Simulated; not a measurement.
# Levels of theory for the phonons of Ru (P6_3/mmc, 2 atoms in the cell), part 2 of 3

Which level is worth its cost for the vibrations of Ru (P6_3/mmc, 2 atoms in the cell)?

DFT PBEsol, scalar-relativistic, plane waves, PAW; PAW set soft_1 (the session's first sound run).

So far. Step 3 (Relaxing to small forces for the phonons): The forces vanish by symmetry and the pressure is 0.000 GPa, within the tolerances set. The cell now holds 13.32 Å³/atom.

## 4. Phonons at this level, cutoff 420 eV, level PBEsol, PAW; PAW set soft 1

Phonons at the base level, against which the other rungs are read.

input.yaml reads:

```yaml
crystal:
  lattice:
    - [2.6904991965, 0.0, 0.0]
    - [-1.3452495983, 2.3300406531, 0.0]
    - [0.0, 0.0, 4.2492957281]
  atoms:
    - { symbol: Ru, position: [0.3333333333, 0.6666666667, 0.25] }
    - { symbol: Ru, position: [0.6666666667, 0.3333333333, 0.75] }
kpoints:
  mp_grid: { grid: [18, 18, 12] }
hamiltonian:
  xc: pbesol
  pseudopotentials: { kind: paw, paw: { folder: soft_1 }, xc_functional: pbe }
scf:
  occupations: { method: methfessel_paxton, width: 0.2 }
output:
  eigenvalues: true
phonons:
  method: dfpt
```

On the command line:

```bash
> dft run input.yaml --threads 8 --pin off --max-ram 16384MiB --backend cpu --events-out ev --progress --plain --runs-dir out
```

Numbers of over 12 decimals in the logs are rounded to 6 here.

Output:

```text
zone centre: on kpoints.mp_grid the ground state, and the responses unless they are solved on pairs of k-points, stand on 637 of the mesh's 3888 k-points, reduced under 4 symmetry operations, with k and −k counted as one. Each operation leaves every solved displacement unchanged or reverses it
[...]
Crystal: 2 atoms, lattice volume = 26.639 Å³
Basis set: ecut = 420 eV, 537 PW (Γ), exchange–correlation on 36×36×60 points (8 copies of the dense FFT grid, shifted against one another)
Bands: 20, of which v1, the nominal top of the filled ones, is band 16 counted from 1 (15 counted from 0)
Symmetry: 24 space group operations
k-points: 637 of 3888 (irreducible under 4 space group operations, time reversal used)
[...]
SCF iter   1: F=—  HF=-11634.559249 eV  |F-HF|=—  |Δ(HF+E_count)|=         —  Δρ=1.31e-1  dr2=4.36e0  ethr=3.10e-3  ⟨swp⟩=5.0  Hψ=111149  notcnv=0  defer=73
automatic band count: the SCF goes on with 24 bands, as 20 were too few: they end inside the smearing window of the response
[...]
SCF iter   2: F=—  HF=-11633.556715 eV  |F-HF|=—  |Δ(HF+E_count)|=    1.00e0  S|Δr|=    0.00e0  Δρ=7.46e-2  dr2=1.40e0  ethr=3.10e-3  ⟨swp⟩=2.8  Hψ=30034  notcnv=0  defer=1768
[...]
SCF iter   8: F=-11633.095649 eV  HF=-11633.095649 eV  |F-HF|=3.64e-12  |Δ(HF+E_count)|=  7.28e-12  S|Δr|=    0.00e0  Δρ=1.20e-7  dr2=2.72e-12  ethr=1.00e-12  ⟨swp⟩=9.0  Hψ=88962  notcnv=0
SCF 1 converged in 8 iterations: F = -11633.095649 eV  dr2 = 2.72e-12
[...]
DFPT response loops at Γ: preconditioner auto → Kerker (q_TF=auto, 2.813 Å⁻¹) (partly filled bands, converged f_vac=0.000); β = 1.00, the filter's whole step (`scf.mixing.beta` (0.50) is not read by the response loops under this deck's `scf.mixing.preconditioner`; to damp them name `kerker` or `kerker_dos`, under which they read `scf.mixing.beta`, and type it under 1.00, their step now; both keys bind the ground state too); Broyden in place of MSR1
SCF converged after 8 iterations
[...]
Free energy (F): -11633.095649 eV
[...]
Internal energy: -11633.096130 eV  (E = F + TS)
E sigma→0 (E₀):  -11633.095769 eV
Entropy (-TS):   0.000481 eV (0.241 meV/atom)
Fermi energy:    23.734908 eV
[...]
--- Band table (eV; the first three rows and the last of 637) ---
  k-point 0: bands = [... 12 lower, 21.2474, 21.7567, 21.7567, 22.2832, 22.2832, 24.9603, 24.9603, 25.0043, ... 4 higher]
  k-point 1: bands = [... 12 lower, 21.2063, 21.7073, 21.7073, 22.4001, 22.4001, 24.7345, 24.9671, 24.9671, ... 4 higher]
  k-point 2: bands = [... 12 lower, 21.0923, 21.5736, 21.5736, 22.6944, 22.6944, 24.0399, 24.9711, 24.9711, ... 4 higher]
  k-point 636: bands = [... 12 lower, 21.0061, 21.0061, 22.3499, 22.3499, 25.4387, 25.4387, 28.8852, 28.8852, ... 4 higher]
--- Phonons (Γ-DFPT): 2 representative perturbations + reference, on 637 of 3888 k-points (Σ response iterations 6) ---
  k mesh reduced under 4 symmetry operations, with k and −k counted as one. Each operation leaves every solved displacement unchanged or reverses it
  ASR residual: 9.900e-5 → 0.000e0 eV/Å²; symmetrization residual: 9.089e-10 eV/Å²
  ASR residual per site (eV/Å²): 9.90e-5 9.90e-5
  Γ frequencies (cm⁻¹): 0.00 0.00 0.00 207.52 207.52 271.22
  non-analytic LO–TO correction: not included (Born effective charges unavailable; polar crystals: no LO–TO splitting at Γ)
```

Run time: 25 s. Hardware: 8 threads of Arm Neoverse N1, shared host; peak memory 1.2 GiB; 2.8 min of CPU time.

In the SCF lines HF is the Harris–Foulkes energy and dr2 the Hartree energy of the density residual, in eV; the loop may stop once dr2 is under the threshold and the program's other checks hold. Hψ counts applications of the Hamiltonian.

Numbers from this step:

```yaml
sum_rule_residual_before_enforcement: 9.90e-5 eV/Å²
point_group: 6/mmm
highest_optical_mode_at_the_zone_centre_no_lo_to_term: 271.2 cm⁻¹
lowest_optical_zone_centre_mode: 207.5 cm⁻¹
```

Patterns of degenerate modes are one choice out of their space. Modes at Γ:

| mode | frequency (cm⁻¹) | symmetry |
| --- | --- | --- |
| 1 | 0.0 | acoustic |
| 2 | 0.0 | acoustic |
| 3 | 0.0 | acoustic |
| 4 | 207.5 | E2g |
| 5 | 207.5 | E2g |
| 6 | 271.2 | B1g |

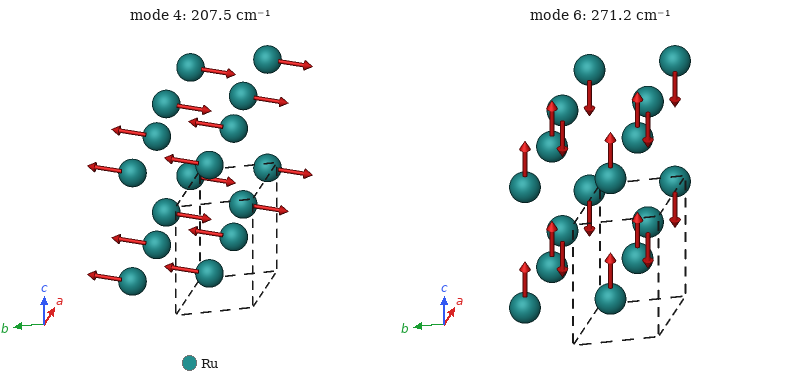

Displacement patterns of modes 4 and 6 at Γ; arrows are exaggerated. 2×2×2 cells are drawn.

Acoustic zeros apart, the lowest mode solved is real, 208 cm⁻¹.

## 5. Relaxation at the next level, cutoff 420 eV, level LDA, PAW; PAW set soft 1

LDA is the simplest rung. It overbinds, so a smaller cell is to be expected. The cell is relaxed at this level first, starting from the base cell; the level goes from PBEsol, PAW; PAW set soft_1 to LDA, PAW; PAW set soft_1.

This step: DFT LDA, scalar-relativistic, plane waves, PAW; PAW set soft_1.

input.yaml, the sections that differ from step 4:

```yaml
hamiltonian:
  xc: lda
  pseudopotentials: { kind: paw, paw: { folder: soft_1 }, xc_functional: pbe }
output:
  forces: true
  stress: true
  eigenvalues: true
relax:
  adjacent_minimum: "off"
  f_tol: 0.001
  max_steps: 60
  cell: { stress_tol: 0.01 }
# crystal, kpoints, scf: as in step 4
# phonons: removed
```

Output:

```text
[...]
Crystal: 2 atoms, lattice volume = 26.639 Å³
Basis set: ecut = 420 eV, 537 PW (Γ)
Bands: 20, of which v1, the nominal top of the filled ones, is band 16 counted from 1 (15 counted from 0)
Symmetry: 24 space group operations
[...]
k-points: 259 of 3888
[...]
k-point 258: bands = [... 12 lower, 21.2380, 21.2380, 22.8198, 22.8198, 25.3839, 25.3839, 32.8278, 32.8278]
--- Relaxed structure (5 steps of the walk, 4 accepted, 2 SCFs on fresh bases) ---
[...]
cell:  # Å, volume = 26.1739 Å³
    - [2.674918, 2.8700314660119192e-11, 0]
    - [-1.337459, 2.316547, 0]
    - [0, 0, 4.223933]
  atoms:
    - { symbol: Ru, position: [0.333333, 0.666667, 0.250000] }
    - { symbol: Ru, position: [0.666667, 0.333333, 0.750000] }
[key lines of the parts left out:]
SCF converged after 4 iterations
Free energy (F): -11516.664496 eV
Fermi energy:    24.087080 eV
P = ⅓ Tr σ = -0.0002 GPa (-0.002 kbar)
```

It took 10 s on 8 threads; peak memory 0.44 GiB; 71 s of CPU time.

The steps of the relaxation:

| step | energy less that of the first step (eV) | largest force component (eV/Å) | pressure (GPa) | volume (Å³) |
| --- | --- | --- | --- | --- |
| 1 | 0.0000 | 0.0000 | -6.21 | 26.64 |
| 2 | 0.0003 | 0.0000 | 7.34 | 25.68 |
| 3 | -0.0099 | 0.0000 | -0.23 | 26.19 |
| 4 | -0.0100 | 0.0000 | 0.01 | 26.18 |
| 5* | -0.0092 | 0.0000 | -0.03 | 26.18 |
| 6 | -0.0092 | 0.0000 | 0.00 | 26.17 |
| 7* | -0.0092 | 0.0000 | 0.00 | 26.17 |

Relaxation steps marked * repeat the geometry before them on a plane-wave basis chosen anew for their cell, so energy and pressure can jump there. Relaxation step 2 was tried and not accepted.

The run keeps the 24 symmetry operations that it works with, so distortions that break them were not tested.

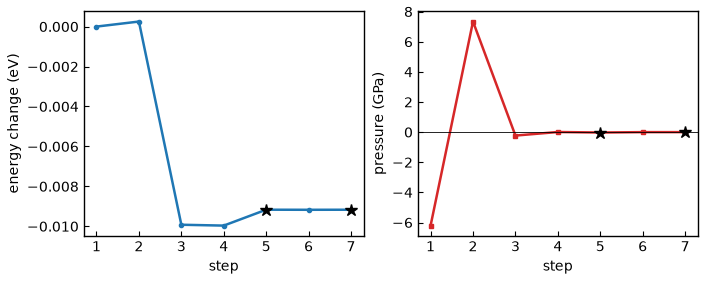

Energy and pressure along the relaxation. Stars mark steps on a basis chosen anew.

| conventional cell, symmetrised | before | after | change |
| --- | --- | --- | --- |
| a (Å) | 2.690 | 2.675 | -0.6 % |
| b (Å) | 2.690 | 2.675 | -0.6 % |
| c (Å) | 4.249 | 4.224 | -0.6 % |
| volume (Å³/atom) | 13.32 | 13.09 | -1.7 % |

The relaxed structure:

```xyz
2
Lattice="2.6749 0.0000 0.0000 -1.3375 2.3165 0.0000 0.0000 0.0000 4.2239" Properties=species:S:1:pos:R:3 pbc="T T T"
Ru    0.0000    1.5444    1.0560
Ru    1.3375    0.7722    3.1679
```

This step gave:

```
pressure        : -1.53e-4 GPa
volume per atom : 13.09 Å³
```

The volume is 13.09 Å³/atom, -1.7 % against the base level.

The cell shrank by 1.7 % in volume.

## 6. Phonons at this level, cutoff 420 eV, level LDA, PAW; PAW set soft 1

Phonons at this level's own cell.

input.yaml, the sections that differ from step 5:

```yaml
crystal:
  lattice:
    - [2.6749184775, 0.0, 0.0]
    - [-1.3374592388, 2.3165473545, 0.0]
    - [0.0, 0.0, 4.2239331988]
  atoms:
    - { symbol: Ru, position: [0.3333333333, 0.6666666667, 0.25] }
    - { symbol: Ru, position: [0.6666666667, 0.3333333333, 0.75] }
output:
  eigenvalues: true
phonons:
  method: dfpt
# kpoints, hamiltonian, scf: as in step 5
# relax: removed
```

Output:

```text
[...]
Crystal: 2 atoms, lattice volume = 26.174 Å³
Basis set: ecut = 420 eV, 537 PW (Γ), exchange–correlation on 36×36×60 points (8 copies of the dense FFT grid, shifted against one another)
Bands: 20, of which v1, the nominal top of the filled ones, is band 16 counted from 1 (15 counted from 0)
Symmetry: 24 space group operations
k-points: 637 of 3888 (irreducible under 4 space group operations, time reversal used)
[...]
k-point 2: bands = [... 12 lower, 21.3711, 21.8633, 21.8633, 23.0136, 23.0136, 24.4448, 25.3570, 25.3570, ... 4 higher]
  k-point 636: bands = [... 12 lower, 21.3097, 21.3097, 22.6595, 22.6595, 25.8405, 25.8405, 29.3595, 29.3595, ... 4 higher]
[...]
ASR residual: 7.937e-5 → 0.000e0 eV/Å²; symmetrization residual: 9.294e-10 eV/Å²
  ASR residual per site (eV/Å²): 7.94e-5 7.94e-5
  Γ frequencies (cm⁻¹): 0.00 0.00 0.00 211.57 211.57 277.71
[...]
[key lines of the parts left out:]
SCF converged after 8 iterations
Free energy (F): -11516.664497 eV
Fermi energy:    24.087080 eV
```

Elapsed: 25 s, on 8 threads; peak memory 1.2 GiB.

Patterns of degenerate modes are one choice out of their space. Modes at Γ:

| mode | frequency (cm⁻¹) | symmetry |
| --- | --- | --- |
| 1 | 0.0 | acoustic |
| 2 | 0.0 | acoustic |
| 3 | 0.0 | acoustic |
| 4 | 211.6 | E2g |
| 5 | 211.6 | E2g |
| 6 | 277.7 | B1g |

The highest optical mode at the zone centre (no LO-TO term) is 277.7 cm⁻¹, +6.5 cm⁻¹ against the base run, at a volume -1.7 % from the base. Acoustic zeros apart, the lowest mode solved is real, 212 cm⁻¹.

## 7. Relaxation at the next level, cutoff 420 eV, level PBE, PAW; PAW set soft 1

PBE is the common GGA; it tends to give cells a little large. The cell is relaxed at this level first, starting from the base cell; the level goes from PBEsol, PAW; PAW set soft_1 to PBE, PAW; PAW set soft_1.

This step: DFT PBE, scalar-relativistic, plane waves, PAW; PAW set soft_1.

input.yaml reads:

```yaml
crystal:
  lattice:
    - [2.6904991965, 0.0, 0.0]
    - [-1.3452495983, 2.3300406531, 0.0]
    - [0.0, 0.0, 4.2492957281]
  atoms:
    - { symbol: Ru, position: [0.3333333333, 0.6666666667, 0.25] }
    - { symbol: Ru, position: [0.6666666667, 0.3333333333, 0.75] }
kpoints:
  mp_grid: { grid: [18, 18, 12] }
hamiltonian:
  xc: pbe
  pseudopotentials: { kind: paw, paw: { folder: soft_1 } }
scf:
  occupations: { method: methfessel_paxton, width: 0.2 }
output:
  forces: true
  stress: true
  eigenvalues: true
relax:
  adjacent_minimum: "off"
  f_tol: 0.001
  max_steps: 60
  cell: { stress_tol: 0.01 }
```

Output:

```text
[...]
Crystal: 2 atoms, lattice volume = 26.639 Å³
Basis set: ecut = 420 eV, 537 PW (Γ), exchange–correlation on 36×36×60 points (8 copies of the dense FFT grid, shifted against one another)
Bands: 20, of which v1, the nominal top of the filled ones, is band 16 counted from 1 (15 counted from 0)
Symmetry: 24 space group operations
[...]
k-points: 259 of 3888
[...]
k-point 258: bands = [... 12 lower, 20.2677, 20.2677, 21.7815, 21.7815, 24.1357, 24.1357, 31.2463, 31.2463]
--- Relaxed structure (6 steps of the walk, 6 accepted, 2 SCFs on fresh bases) ---
[...]
cell:  # Å, volume = 27.5242 Å³
    - [2.720605, 2.919050676895466e-11, 0]
    - [-1.360303, 2.356113, 0]
    - [0, 0, 4.293912]
  atoms:
    - { symbol: Ru, position: [0.333333, 0.666667, 0.250000] }
    - { symbol: Ru, position: [0.666667, 0.333333, 0.750000] }
[key lines of the parts left out:]
SCF converged after 5 iterations
Free energy (F): -11757.467660 eV
Fermi energy:    22.942070 eV
P = ⅓ Tr σ = 0.0007 GPa (0.007 kbar)
```

Elapsed: 11 s, on 8 threads; peak memory 0.45 GiB; 81 s of CPU time.

The steps of the relaxation:

| step | energy less that of the first step (eV) | largest force component (eV/Å) | pressure (GPa) | volume (Å³) |
| --- | --- | --- | --- | --- |
| 1 | 0.0000 | 0.0000 | 11.08 | 26.64 |
| 2 | -0.0004 | 0.0000 | -9.21 | 28.41 |
| 3 | -0.0280 | 0.0000 | -0.61 | 27.58 |
| 4 | -0.0282 | 0.0000 | 0.04 | 27.52 |
| 5 | -0.0282 | 0.0000 | 0.00 | 27.52 |
| 6* | -0.0296 | 0.0000 | 0.04 | 27.52 |
| 7 | -0.0296 | 0.0000 | 0.00 | 27.52 |
| 8* | -0.0296 | 0.0000 | 0.00 | 27.52 |

Relaxation steps marked * repeat the geometry before them on a plane-wave basis chosen anew for their cell, so energy and pressure can jump there.

Forces are held to the 24 operations that the run works with; a distortion that breaks them can't arise in this run.

| conventional cell, symmetrised | before | after | change |
| --- | --- | --- | --- |
| a (Å) | 2.690 | 2.721 | +1.1 % |
| b (Å) | 2.690 | 2.721 | +1.1 % |
| c (Å) | 4.249 | 4.294 | +1.0 % |
| volume (Å³/atom) | 13.32 | 13.76 | +3.3 % |

The relaxed structure:

```xyz
2
Lattice="2.7206 0.0000 0.0000 -1.3603 2.3561 0.0000 0.0000 0.0000 4.2939" Properties=species:S:1:pos:R:3 pbc="T T T"
Ru    0.0000    1.5707    1.0735
Ru    1.3603    0.7854    3.2204
```

The volume is 13.76 Å³/atom, +3.3 % against the base level.

## 8. Phonons at this level, cutoff 420 eV, level PBE, PAW; PAW set soft 1

Phonons at this level's own cell.

input.yaml, the sections that differ from step 7:

```yaml
crystal:
  lattice:
    - [2.7206051812, 0.0, 0.0]
    - [-1.3603025906, 2.3561132006, 0.0]
    - [0.0, 0.0, 4.2939122785]
  atoms:
    - { symbol: Ru, position: [0.3333333333, 0.6666666667, 0.25] }
    - { symbol: Ru, position: [0.6666666667, 0.3333333333, 0.75] }
output:
  eigenvalues: true
phonons:
  method: dfpt
# kpoints, hamiltonian, scf: as in step 7
# relax: removed
```

Output:

```text
[...]
Crystal: 2 atoms, lattice volume = 27.524 Å³
Basis set: ecut = 420 eV, 537 PW (Γ), exchange–correlation on 40×40×60 points (8 copies of the dense FFT grid, shifted against one another)
Bands: 20, of which v1, the nominal top of the filled ones, is band 16 counted from 1 (15 counted from 0)
Symmetry: 24 space group operations
k-points: 637 of 3888 (irreducible under 4 space group operations, time reversal used)
[...]
k-point 2: bands = [... 12 lower, 20.4414, 20.8906, 20.8906, 21.9464, 21.9464, 23.2858, 24.1050, 24.1050, ... 4 higher]
  k-point 636: bands = [... 12 lower, 20.3465, 20.3465, 21.6326, 21.6326, 24.5429, 24.5429, 27.9125, 27.9125, ... 4 higher]
[...]
ASR residual: 1.094e-4 → 0.000e0 eV/Å²; symmetrization residual: 2.292e-13 eV/Å²
  ASR residual per site (eV/Å²): 1.09e-4 1.09e-4
  Γ frequencies (cm⁻¹): 0.00 0.00 0.00 197.83 197.83 256.61
[...]
[key lines of the parts left out:]
SCF converged after 8 iterations
Free energy (F): -11757.467660 eV
Fermi energy:    22.942071 eV
```

The job ended after 26 s (8 threads; peak memory 1.3 GiB).

Patterns of degenerate modes are one choice out of their space. Modes at Γ:

| mode | frequency (cm⁻¹) | symmetry |
| --- | --- | --- |
| 1 | 0.0 | acoustic |
| 2 | 0.0 | acoustic |
| 3 | 0.0 | acoustic |
| 4 | 197.8 | E2g |
| 5 | 197.8 | E2g |
| 6 | 256.6 | B1g |

The highest optical mode at the zone centre (no LO-TO term) is 256.6 cm⁻¹, -14.6 cm⁻¹ against the base run, at a volume +3.3 % from the base. Acoustic zeros apart, the lowest mode solved is real, 198 cm⁻¹.

## 9. Relaxation at the next level, cutoff 420 eV, level PBE+D3(BJ), PAW; PAW set soft 1

PBE is the common GGA; it tends to give cells a little large. A dispersion correction is added, which pulls weakly bound parts together and so changes the cell and the soft modes. The cell is relaxed at this level first, starting from the base cell; the level goes from PBEsol, PAW; PAW set soft_1 to PBE+D3(BJ), PAW; PAW set soft_1. More than one thing changes, so a shift can't be laid on one alone.

This step: DFT PBE+D3(BJ), scalar-relativistic, plane waves, PAW; PAW set soft_1.

input.yaml reads:

```yaml
crystal:
  lattice:
    - [2.6904991965, 0.0, 0.0]
    - [-1.3452495983, 2.3300406531, 0.0]
    - [0.0, 0.0, 4.2492957281]
  atoms:
    - { symbol: Ru, position: [0.3333333333, 0.6666666667, 0.25] }
    - { symbol: Ru, position: [0.6666666667, 0.3333333333, 0.75] }
kpoints:
  mp_grid: { grid: [18, 18, 12] }
hamiltonian:
  xc: pbe
  dispersion: d3bj
  pseudopotentials: { kind: paw, paw: { folder: soft_1 } }
scf:
  occupations: { method: methfessel_paxton, width: 0.2 }
output:
  forces: true
  stress: true
  eigenvalues: true
relax:
  adjacent_minimum: "off"
  f_tol: 0.001
  max_steps: 60
  cell: { stress_tol: 0.01 }
```

Output:

```text
[...]
Crystal: 2 atoms, lattice volume = 26.639 Å³
Basis set: ecut = 420 eV, 537 PW (Γ), exchange–correlation on 36×36×60 points (8 copies of the dense FFT grid, shifted against one another)
Bands: 20, of which v1, the nominal top of the filled ones, is band 16 counted from 1 (15 counted from 0)
Symmetry: 24 space group operations
[...]
k-points: 259 of 3888
[...]
k-point 258: bands = [... 12 lower, 20.8660, 20.8660, 22.4108, 22.4108, 24.8598, 24.8598, 32.1416, 32.1416]
--- Relaxed structure (4 steps of the walk, 4 accepted, 1 SCFs on fresh bases) ---
[...]
cell:  # Å, volume = 26.8801 Å³
    - [2.698300, 2.8951185762511952e-11, 0]
    - [-1.349150, 2.336796, 0]
    - [0, 0, 4.263046]
  atoms:
    - { symbol: Ru, position: [0.333333, 0.666667, 0.25] }
    - { symbol: Ru, position: [0.666667, 0.333333, 0.75] }
[key lines of the parts left out:]
SCF converged after 5 iterations
Free energy (F): -11758.714031 eV
Fermi energy:    23.619669 eV
P = ⅓ Tr σ = 0.0091 GPa (0.091 kbar)
```

Elapsed: 7.1 s, on 8 threads; peak memory 0.44 GiB; 50 s of CPU time.

Step by step:

| step | energy less that of the first step (eV) | largest force component (eV/Å) | pressure (GPa) | volume (Å³) |
| --- | --- | --- | --- | --- |
| 1 | 0.0000 | 0.0000 | 3.10 | 26.64 |
| 2 | 0.0007 | 0.0000 | -2.97 | 27.12 |
| 3 | -0.0019 | 0.0000 | -0.05 | 26.88 |
| 4 | -0.0019 | 0.0000 | 0.00 | 26.88 |
| 5* | -0.0023 | 0.0000 | 0.01 | 26.88 |

Relaxation steps marked * repeat the geometry before them on a plane-wave basis chosen anew for their cell, so energy and pressure can jump there.

The run keeps the 24 symmetry operations that it works with, so distortions that break them were not tested.

| conventional cell, symmetrised | before | after | change |
| --- | --- | --- | --- |
| a (Å) | 2.690 | 2.698 | +0.3 % |
| b (Å) | 2.690 | 2.698 | +0.3 % |
| c (Å) | 4.249 | 4.263 | +0.3 % |
| volume (Å³/atom) | 13.32 | 13.44 | +0.9 % |

Final coordinates:

```xyz
2
Lattice="2.6983 0.0000 0.0000 -1.3492 2.3368 0.0000 0.0000 0.0000 4.2630" Properties=species:S:1:pos:R:3 pbc="T T T"
Ru    0.0000    1.5579    1.0658
Ru    1.3492    0.7789    3.1973
```

The volume is 13.44 Å³/atom, +0.9 % against the base level.

The cell grew by 0.9 % in volume.

[end of part 2 of 3]

[Logs are printed without paths, hosts, clocks, repeated set-up lines and the standing remarks that a program may print on its own settings, such as how far it seeks lower states.]

[Hosts, paths, dates, database ids (printed as entryN), source tags and the programs' standing remarks are cut or masked in the printed files.]
